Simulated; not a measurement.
# GaAs− (quartet): PBE, r2SCAN, PBE0, B3LYP, wB97M-V, B2PLYP over vertical spin and charge gaps, aug-cc-pVDZ, part 2 of 3

Gaussian basis; aug-cc-pVDZ, all electrons in the functionals, frozen cores in the correlation of double hybrids and RPA.

## 14. PBE0, charge -1, sextet

Input file in.yaml:

```yaml
crystal:
  periodic: [false, false, false]
  atoms:
    - {symbol: Ga, position_ang: [0.000000, 0.000000, 0.000000]}
    - {symbol: As, position_ang: [0.000000, 0.000000, 2.464100]}
basis:
  gaussian: {orbitals: aug-cc-pVDZ}
total_charge: -1
magnetization: {spin_polarized: true, initial_magnetization: 5}
hamiltonian: {xc: {name: PBE0}}
output: {orbitals: {seedname: orbitals}}
```

On the command line:

```bash
$ dft run in.yaml --threads 1 --pin off --events-out ev --progress --plain --max-ram 2393MiB
```

The log of the run, cut to the lines that bear on the results:

```text
Functional definition: PBE0
  name "PBE0"
  cite "Adamo & Barone, J. Chem. Phys. 110, 6158 (1999) doi:10.1063/1.478522"
  cite "Perdew, Burke & Ernzerhof, Phys. Rev. Lett. 77, 3865 (1996) doi:10.1103/PhysRevLett.77.3865"
  parent pbe
[...]
839 factors; integrals over basis functions are off by at most 5.7e-4 eV
[...]
mean field -113200.83836625 eV, -4160.0540796756 hartree, gradient 4.6e-5 eV, S^2 8.755561; 6 other end points of the search recorded, 0 dependent functions left out
reference -113200.83839912 eV, -4160.0540808836 hartree; 35, 30 occupied and 37, 42 virtual orbitals, 839 factors
Total energy: -113200.83839912 eV, -4160.0540808836 hartree
```

It took 11 s on 1 thread of Arm Neoverse V1, shared host; peak memory 0.26 GiB.

From the report: ⟨S²⟩ of the determinant 8.756 (pure sextet: 8.75).

From charge -1, quartet: +171.1 kJ/mol.

## 15. PBE0, charge 0, triplet

Input file in.yaml:

```yaml
crystal:
  periodic: [false, false, false]
  atoms:
    - {symbol: Ga, position_ang: [0.000000, 0.000000, 0.000000]}
    - {symbol: As, position_ang: [0.000000, 0.000000, 2.464100]}
basis:
  gaussian: {orbitals: aug-cc-pVDZ}
magnetization: {spin_polarized: true, initial_magnetization: 2}
hamiltonian: {xc: {name: PBE0}}
output: {forces: true, orbitals: {seedname: orbitals}}
```

Same command.

The log of the run, cut to the lines that bear on the results:

```text
Functional definition: PBE0
  name "PBE0"
  cite "Adamo & Barone, J. Chem. Phys. 110, 6158 (1999) doi:10.1063/1.478522"
  cite "Perdew, Burke & Ernzerhof, Phys. Rev. Lett. 77, 3865 (1996) doi:10.1103/PhysRevLett.77.3865"
  parent pbe
[...]
839 factors; integrals over basis functions are off by at most 5.7e-4 eV
[...]
mean field -113202.32642656 eV, -4160.1087648833 hartree, gradient 1.9e-6 eV, S^2 2.005839; 2 other end points of the search recorded, 0 dependent functions left out
[...]
reference -113202.32646025 eV, -4160.1087661215 hartree; 33, 31 occupied and 39, 41 virtual orbitals, 839 factors
Total energy: -113202.32646025 eV, -4160.1087661215 hartree
Atom 0 at     0.000000     0.000000     0.000000 Å, force    -0.000000     0.000000    -0.772994 eV/Å
Atom 1 at     0.000000     0.000000     2.464100 Å, force     0.000000    -0.000000     0.772994 eV/Å
Dipole moment:     0.000000    -0.000000    -0.179269 e Å
```

Run time: 15 s. Hardware: 1 thread of Arm Neoverse V1, shared host; peak memory 0.25 GiB.

From the report: ⟨S²⟩ of the determinant 2.006 (pure triplet: 2.00).

From charge -1, quartet: +27.5 kJ/mol.

## 16. PBE0, charge 0, quintet

Input file in.yaml:

```yaml
crystal:
  periodic: [false, false, false]
  atoms:
    - {symbol: Ga, position_ang: [0.000000, 0.000000, 0.000000]}
    - {symbol: As, position_ang: [0.000000, 0.000000, 2.464100]}
basis:
  gaussian: {orbitals: aug-cc-pVDZ}
magnetization: {spin_polarized: true, initial_magnetization: 4}
hamiltonian: {xc: {name: PBE0}}
output: {orbitals: {seedname: orbitals}}
```

The command is unchanged.

The log of the run, cut to the lines that bear on the results:

```text
Functional definition: PBE0
  name "PBE0"
  cite "Adamo & Barone, J. Chem. Phys. 110, 6158 (1999) doi:10.1063/1.478522"
  cite "Perdew, Burke & Ernzerhof, Phys. Rev. Lett. 77, 3865 (1996) doi:10.1103/PhysRevLett.77.3865"
  parent pbe
[...]
839 factors; integrals over basis functions are off by at most 5.7e-4 eV
[...]
mean field -113200.42897083 eV, -4160.0390346714 hartree, gradient 4.6e-5 eV, S^2 6.007244; 1 other end points of the search recorded, 0 dependent functions left out
reference -113200.42902640 eV, -4160.0390367137 hartree; 34, 30 occupied and 38, 42 virtual orbitals, 839 factors
Total energy: -113200.42902640 eV, -4160.0390367137 hartree
```

Run time: 6.5 s. Hardware: 1 thread of Arm Neoverse V1, shared host.

From the report: ⟨S²⟩ of the determinant 6.007 (pure quintet: 6.00).

From charge -1, quartet: +210.6 kJ/mol.

The fields below are evaluated on a grid from the run's orbitals.

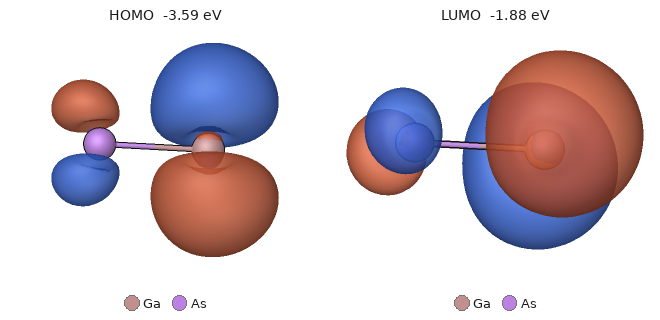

PBE0/aug-cc-pVDZ orbitals (alpha spin) near the gap, drawn at the value that encloses 70 % of each; the two colours are the two signs.

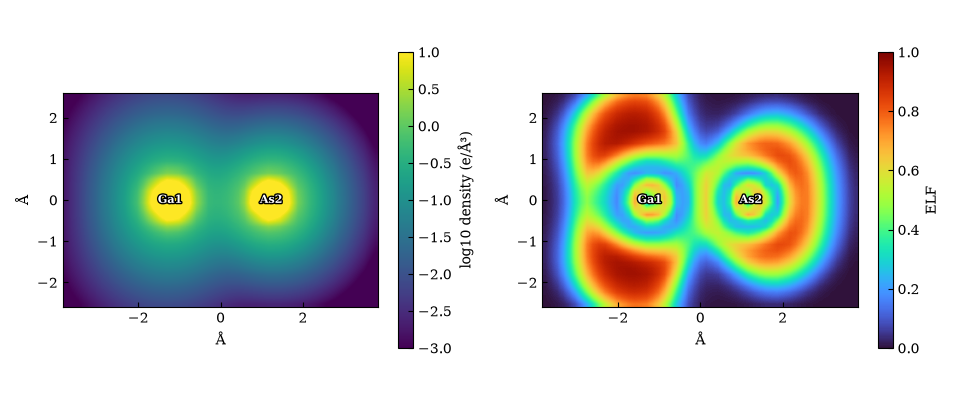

Density (left) and ELF (right) in a plane through or near 2 of the atoms.

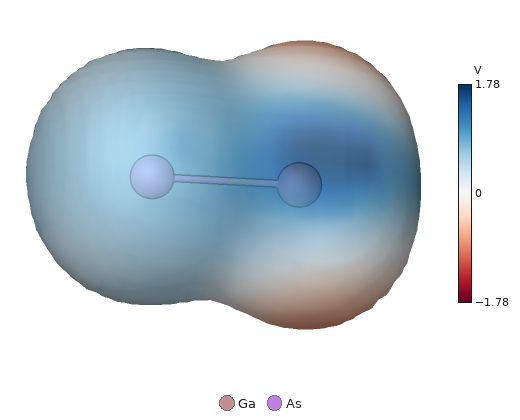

Electrostatic potential on the surface of density 0.002 e/bohr³; red is low, blue high. It runs from -0.78 to 1.78 V.

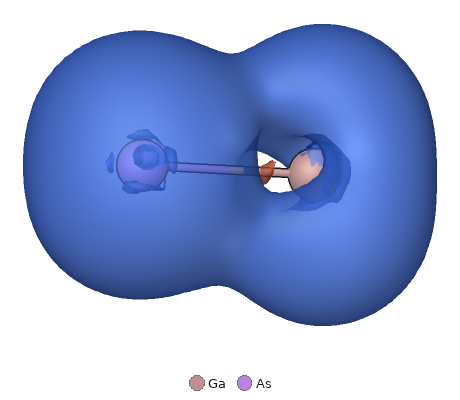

Spin density at ±0.02 e/Å³ (alpha excess blue, beta excess red).

## 17. B3LYP, charge -1, quartet

Input file in.yaml:

```yaml
crystal:
  periodic: [false, false, false]
  atoms:
    - {symbol: Ga, position_ang: [0.000000, 0.000000, 0.000000]}
    - {symbol: As, position_ang: [0.000000, 0.000000, 2.464100]}
basis:
  gaussian: {orbitals: aug-cc-pVDZ}
total_charge: -1
magnetization: {spin_polarized: true, initial_magnetization: 3}
hamiltonian: {xc: {name: B3LYP}}
```

Same command.

The log of the run, cut to the lines that bear on the results:

```text
Functional definition: B3LYP
  name "B3LYP"
  cite "Stephens, Devlin, Chabalowski & Frisch, J. Phys. Chem. 98, 11623 (1994) doi:10.1021/j100096a001"
  cite "Becke, Phys. Rev. A 38, 3098 (1988) doi:10.1103/PhysRevA.38.3098"
  cite "Lee, Yang & Parr, Phys. Rev. B 37, 785 (1988) doi:10.1103/PhysRevB.37.785"
  cite "Vosko, Wilk & Nusair, Can. J. Phys. 58, 1200 (1980) doi:10.1139/p80-159"
[...]
839 factors; integrals over basis functions are off by at most 5.7e-4 eV
[...]
mean field -113219.41268112 eV, -4160.7366731571 hartree, gradient 1.3e-6 eV, S^2 3.758020; 17 other end points of the search recorded, 0 dependent functions left out
reference -113219.41285645 eV, -4160.7366796002 hartree; 34, 31 occupied and 38, 41 virtual orbitals, 839 factors
Total energy: -113219.41285645 eV, -4160.7366796002 hartree
```

Run time: 45 s. Hardware: 1 thread of Arm Neoverse V1, shared host; peak memory 0.31 GiB.

From the report: ⟨S²⟩ of the determinant 3.758 (pure quartet: 3.75).

## 18. B3LYP, charge -1, doublet

in.yaml, as its differences from that of step 17:

```diff
@@ -8,3 +8,3 @@
 total_charge: -1
-magnetization: {spin_polarized: true, initial_magnetization: 3}
+magnetization: {spin_polarized: true, initial_magnetization: 1}
 hamiltonian: {xc: {name: B3LYP}}
```

Launched as before.

The log of the run, cut to the lines that bear on the results:

```text
Functional definition: B3LYP
  name "B3LYP"
  cite "Stephens, Devlin, Chabalowski & Frisch, J. Phys. Chem. 98, 11623 (1994) doi:10.1021/j100096a001"
  cite "Becke, Phys. Rev. A 38, 3098 (1988) doi:10.1103/PhysRevA.38.3098"
  cite "Lee, Yang & Parr, Phys. Rev. B 37, 785 (1988) doi:10.1103/PhysRevB.37.785"
  cite "Vosko, Wilk & Nusair, Can. J. Phys. 58, 1200 (1980) doi:10.1139/p80-159"
[...]
839 factors; integrals over basis functions are off by at most 5.7e-4 eV
[...]
mean field -113221.05192412 eV, -4160.7969142262 hartree, gradient 2.8e-6 eV, S^2 0.756273; 8 other end points of the search recorded, 0 dependent functions left out
reference -113221.05209697 eV, -4160.7969205780 hartree; 33, 32 occupied and 39, 40 virtual orbitals, 839 factors
Total energy: -113221.05209697 eV, -4160.7969205780 hartree
```

It took 17 s on 1 thread of Arm Neoverse V1, shared host; peak memory 0.26 GiB.

From the report: ⟨S²⟩ of the determinant 0.756 (pure doublet: 0.75).

From charge -1, quartet: -158.2 kJ/mol.

## 19. B3LYP, charge -1, sextet

in.yaml, as its differences from that of step 18:

```diff
@@ -8,3 +8,3 @@
 total_charge: -1
-magnetization: {spin_polarized: true, initial_magnetization: 1}
+magnetization: {spin_polarized: true, initial_magnetization: 5}
 hamiltonian: {xc: {name: B3LYP}}
```

The command is unchanged.

The log of the run, cut to the lines that bear on the results:

```text
Functional definition: B3LYP
  name "B3LYP"
  cite "Stephens, Devlin, Chabalowski & Frisch, J. Phys. Chem. 98, 11623 (1994) doi:10.1021/j100096a001"
  cite "Becke, Phys. Rev. A 38, 3098 (1988) doi:10.1103/PhysRevA.38.3098"
  cite "Lee, Yang & Parr, Phys. Rev. B 37, 785 (1988) doi:10.1103/PhysRevB.37.785"
  cite "Vosko, Wilk & Nusair, Can. J. Phys. 58, 1200 (1980) doi:10.1139/p80-159"
[...]
839 factors; integrals over basis functions are off by at most 5.7e-4 eV
[...]
mean field -113217.36844774 eV, -4160.6615489657 hartree, gradient 2.3e-5 eV, S^2 8.753565; 8 other end points of the search recorded, 0 dependent functions left out
reference -113217.36861471 eV, -4160.6615551018 hartree; 35, 30 occupied and 37, 42 virtual orbitals, 839 factors
Total energy: -113217.36861471 eV, -4160.6615551018 hartree
```

Run time: 14 s. Hardware: 1 thread of Arm Neoverse V1, shared host; peak memory 0.29 GiB.

From the report: ⟨S²⟩ of the determinant 8.754 (pure sextet: 8.75).

From charge -1, quartet: +197.2 kJ/mol.

## 20. B3LYP, charge 0, triplet

in.yaml, as its differences from that of step 19:

```diff
@@ -7,4 +7,3 @@
   gaussian: {orbitals: aug-cc-pVDZ}
-total_charge: -1
-magnetization: {spin_polarized: true, initial_magnetization: 5}
+magnetization: {spin_polarized: true, initial_magnetization: 2}
 hamiltonian: {xc: {name: B3LYP}}
```

The command is unchanged.

The log of the run, cut to the lines that bear on the results:

```text
Functional definition: B3LYP
  name "B3LYP"
  cite "Stephens, Devlin, Chabalowski & Frisch, J. Phys. Chem. 98, 11623 (1994) doi:10.1021/j100096a001"
  cite "Becke, Phys. Rev. A 38, 3098 (1988) doi:10.1103/PhysRevA.38.3098"
  cite "Lee, Yang & Parr, Phys. Rev. B 37, 785 (1988) doi:10.1103/PhysRevB.37.785"
  cite "Vosko, Wilk & Nusair, Can. J. Phys. 58, 1200 (1980) doi:10.1139/p80-159"
[...]
839 factors; integrals over basis functions are off by at most 5.7e-4 eV
[...]
mean field -113219.14641080 eV, -4160.7268879031 hartree, gradient 3.5e-7 eV, S^2 2.003747; 4 other end points of the search recorded, 0 dependent functions left out
reference -113219.14660995 eV, -4160.7268952218 hartree; 33, 31 occupied and 39, 41 virtual orbitals, 839 factors
Total energy: -113219.14660995 eV, -4160.7268952218 hartree
```

Wall time 20 s (1 thread of Arm Neoverse V1, shared host); peak memory 0.27 GiB.

From the report: ⟨S²⟩ of the determinant 2.004 (pure triplet: 2.00).

From charge -1, quartet: +25.7 kJ/mol.

## 21. B3LYP, charge 0, quintet

in.yaml, as its differences from that of step 20:

```diff
@@ -7,3 +7,3 @@
   gaussian: {orbitals: aug-cc-pVDZ}
-magnetization: {spin_polarized: true, initial_magnetization: 2}
+magnetization: {spin_polarized: true, initial_magnetization: 4}
 hamiltonian: {xc: {name: B3LYP}}
```

The command is unchanged.

The log of the run, cut to the lines that bear on the results:

```text
Functional definition: B3LYP
  name "B3LYP"
  cite "Stephens, Devlin, Chabalowski & Frisch, J. Phys. Chem. 98, 11623 (1994) doi:10.1021/j100096a001"
  cite "Becke, Phys. Rev. A 38, 3098 (1988) doi:10.1103/PhysRevA.38.3098"
  cite "Lee, Yang & Parr, Phys. Rev. B 37, 785 (1988) doi:10.1103/PhysRevB.37.785"
  cite "Vosko, Wilk & Nusair, Can. J. Phys. 58, 1200 (1980) doi:10.1139/p80-159"
[...]
839 factors; integrals over basis functions are off by at most 5.7e-4 eV
[...]
mean field -113217.05058702 eV, -4160.6498677996 hartree, gradient 1.8e-5 eV, S^2 6.004652; 1 other end points of the search recorded, 0 dependent functions left out
reference -113217.05082434 eV, -4160.6498765210 hartree; 34, 30 occupied and 38, 42 virtual orbitals, 839 factors
Total energy: -113217.05082434 eV, -4160.6498765210 hartree
```

Run time: 6.5 s. Hardware: 1 thread of Arm Neoverse V1, shared host.

From the report: ⟨S²⟩ of the determinant 6.005 (pure quintet: 6.00).

From charge -1, quartet: +227.9 kJ/mol.

## 22. wB97M-V, charge -1, quartet

Input file in.yaml:

```yaml
crystal:
  periodic: [false, false, false]
  atoms:
    - {symbol: Ga, position_ang: [0.000000, 0.000000, 0.000000]}
    - {symbol: As, position_ang: [0.000000, 0.000000, 2.464100]}
basis:
  gaussian: {orbitals: aug-cc-pVDZ}
total_charge: -1
magnetization: {spin_polarized: true, initial_magnetization: 3}
hamiltonian: {xc: {name: wB97M-V}}
output: {orbitals: {seedname: orbitals}}
```

The command is unchanged.

The log of the run, cut to the lines that bear on the results:

```text
Functional definition: wB97M-V
  name "wB97M-V"
  cite "Mardirossian & Head-Gordon, J. Chem. Phys. 144, 214110 (2016) doi:10.1063/1.4952647"
  cite "Becke, J. Chem. Phys. 107, 8554 (1997) doi:10.1063/1.475007"
  cite "Vydrov & Van Voorhis, J. Chem. Phys. 133, 244103 (2010) doi:10.1063/1.3521275"
  # Of w^i u^j: cxij and so on, Table III.
[...]
  gx(w, u) = 1 - cx + cx01*u + cx10*w
[...]
839 factors; integrals over basis functions are off by at most 5.7e-4 eV
267 factors; integrals over basis functions are off by at most 2.5e-5 eV
[...]
mean field -113210.64840342 eV, -4160.4145918922 hartree, gradient 2.7e-6 eV, S^2 3.764020; 7 other end points of the search recorded, 0 dependent functions left out
reference -113210.64842544 eV, -4160.4145927013 hartree; 34, 31 occupied and 38, 41 virtual orbitals, 839 factors
Total energy: -113210.64842544 eV, -4160.4145927013 hartree
```

Wall time 90 s (1 thread of Arm Neoverse V1, shared host); peak memory 0.42 GiB.

From the report: ⟨S²⟩ of the determinant 3.764 (pure quartet: 3.75).

## 23. wB97M-V, charge -1, doublet

in.yaml, as its differences from that of step 22:

```diff
@@ -8,3 +8,3 @@
 total_charge: -1
-magnetization: {spin_polarized: true, initial_magnetization: 3}
+magnetization: {spin_polarized: true, initial_magnetization: 1}
 hamiltonian: {xc: {name: wB97M-V}}
```

The command is unchanged.

The log of the run, cut to the lines that bear on the results:

```text
Functional definition: wB97M-V
  name "wB97M-V"
  cite "Mardirossian & Head-Gordon, J. Chem. Phys. 144, 214110 (2016) doi:10.1063/1.4952647"
  cite "Becke, J. Chem. Phys. 107, 8554 (1997) doi:10.1063/1.475007"
  cite "Vydrov & Van Voorhis, J. Chem. Phys. 133, 244103 (2010) doi:10.1063/1.3521275"
  # Of w^i u^j: cxij and so on, Table III.
[...]
  gx(w, u) = 1 - cx + cx01*u + cx10*w
[...]
839 factors; integrals over basis functions are off by at most 5.7e-4 eV
267 factors; integrals over basis functions are off by at most 2.5e-5 eV
[...]
mean field -113212.26641750 eV, -4160.4740528127 hartree, gradient 1.1e-5 eV, S^2 0.756975; 6 other end points of the search recorded, 0 dependent functions left out
reference -113212.26645392 eV, -4160.4740541511 hartree; 33, 32 occupied and 39, 40 virtual orbitals, 839 factors
Total energy: -113212.26645392 eV, -4160.4740541511 hartree
```

It took 58 s on 1 thread of Arm Neoverse V1, shared host; peak memory 0.41 GiB.

From the report: ⟨S²⟩ of the determinant 0.757 (pure doublet: 0.75).

From charge -1, quartet: -156.1 kJ/mol.

## 24. wB97M-V, charge -1, sextet

in.yaml, as its differences from that of step 23:

```diff
@@ -8,3 +8,3 @@
 total_charge: -1
-magnetization: {spin_polarized: true, initial_magnetization: 1}
+magnetization: {spin_polarized: true, initial_magnetization: 5}
 hamiltonian: {xc: {name: wB97M-V}}
```

Same command.

The log of the run, cut to the lines that bear on the results:

```text
Functional definition: wB97M-V
  name "wB97M-V"
  cite "Mardirossian & Head-Gordon, J. Chem. Phys. 144, 214110 (2016) doi:10.1063/1.4952647"
  cite "Becke, J. Chem. Phys. 107, 8554 (1997) doi:10.1063/1.475007"
  cite "Vydrov & Van Voorhis, J. Chem. Phys. 133, 244103 (2010) doi:10.1063/1.3521275"
  # Of w^i u^j: cxij and so on, Table III.
[...]
  gx(w, u) = 1 - cx + cx01*u + cx10*w
[...]
839 factors; integrals over basis functions are off by at most 5.7e-4 eV
267 factors; integrals over basis functions are off by at most 2.5e-5 eV
[...]
mean field -113208.74796935 eV, -4160.3447522282 hartree, gradient 3.3e-5 eV, S^2 8.758574; 3 other end points of the search recorded, 0 dependent functions left out
reference -113208.74798681 eV, -4160.3447528698 hartree; 35, 30 occupied and 37, 42 virtual orbitals, 839 factors
Total energy: -113208.74798681 eV, -4160.3447528698 hartree
```

Run time: 20 s. Hardware: 1 thread of Arm Neoverse V1, shared host; peak memory 0.38 GiB.

From the report: ⟨S²⟩ of the determinant 8.759 (pure sextet: 8.75).

From charge -1, quartet: +183.4 kJ/mol.

[end of part 2 of 3]
